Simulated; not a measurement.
# H interstitial in AlP: how the atoms around it move

An H interstitial in AlP, a crystal with space group F4̄3m: charge state +1, in a supercell of 55 atoms. The atoms were relaxed with PBE.

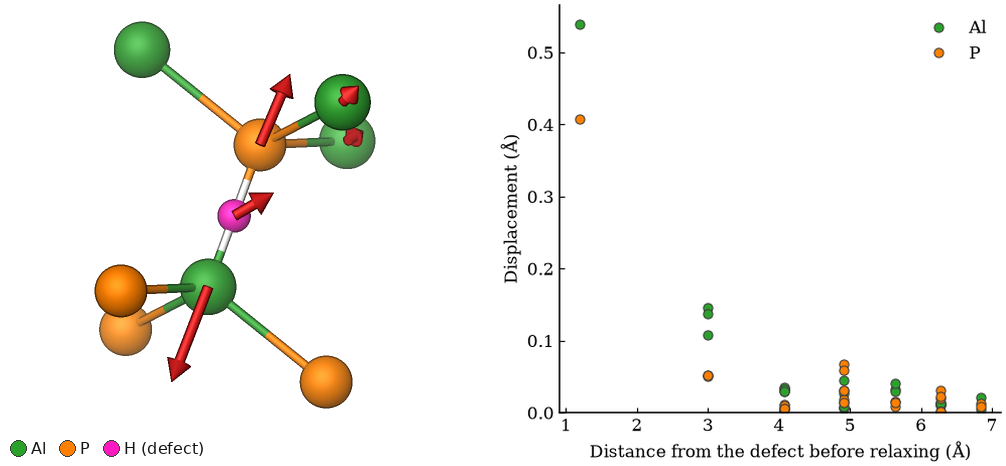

Left: the surroundings of the defect before relaxing, with arrows 3 times as long as the displacements. Right: how far each other atom moves.

The nearest neighbours of the H atom are one Al and one P. Their distance from it grows from 1.19 to 1.67 Å on average. They don't all do so alike: afterwards they lie between 1.42 and 1.92 Å away. H itself leaves the site's centre by 0.24 Å. The largest displacement of another atom is 0.54 Å; beyond 5.8 Å, half the shortest distance between a defect and its periodic image, no atom moves by more than 0.04 Å.

The run (relaxation of atoms, PBE, Al27P27H, 55 atoms, charge +1, k-mesh 1×1×1, cutoff 420 eV) took 43 s on 4 threads of Arm Neoverse V1, shared host.
